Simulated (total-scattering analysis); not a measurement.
# The bcc solid solution Mo₀.₈₅Cr₀.₁₅ on heating

432 atoms of the bcc solid solution Mo₀.₈₅Cr₀.₁₅ were heated step by step at zero pressure. The method: classical molecular dynamics, 2NN MEAM potential (Wang, Kwon, Kim and Lee, npj Comput. Mater. 9, 60 (2023)). Each point is an average over 5.2 ps; the energy holds the mean potential energy and 3/2 kT of motion.

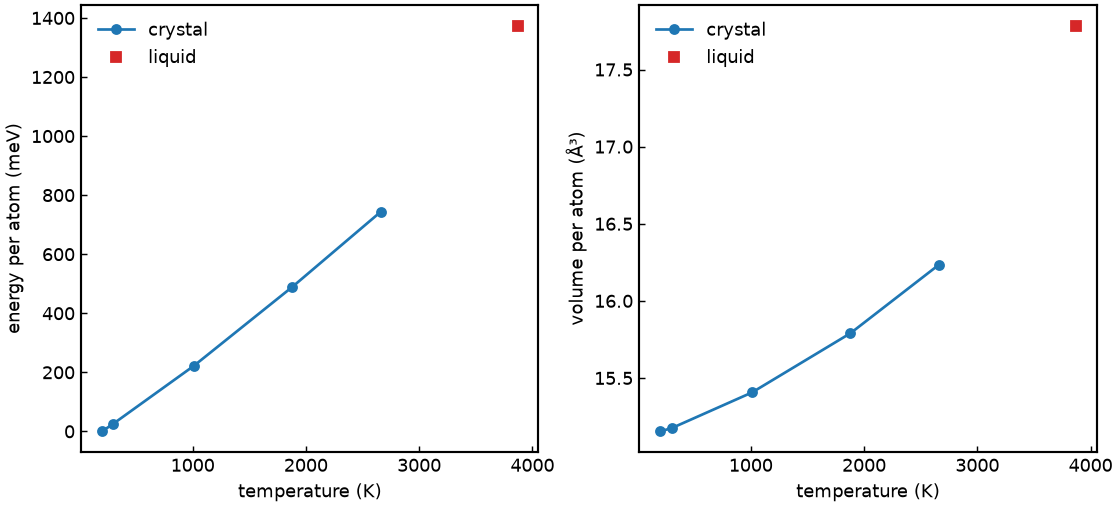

In the crystal the energy rises in a line that grows steeper with temperature. Up to 1010 K its slope is 3.19 k per atom (k is Boltzmann's constant). Classical mechanics gives 3 k for atoms on harmonic springs, half in motion and half in the springs: the rule of Dulong and Petit. The small difference comes from forces that aren't quite harmonic. Quantum effects, which this run leaves out, would lower it at low temperature. The volume per atom grows with it. A straight line up to 1010 K means a linear expansion coefficient of 6.9 × 10⁻⁶ per K (a third of the relative slope of the volume). That is this potential's value, not a measured one. The crystal still holds at 2660 K, and the run at 3870 K is liquid. The melting point can't be read off from that: a small perfect crystal without a surface overheats, so it may even lie below 2660 K.

Cost of the run (LAMMPS, dynamics of 29500 steps in all, Cr4Mo23, 432 atoms): 2 min of wall time on 1 thread of Arm Neoverse V1, shared host.
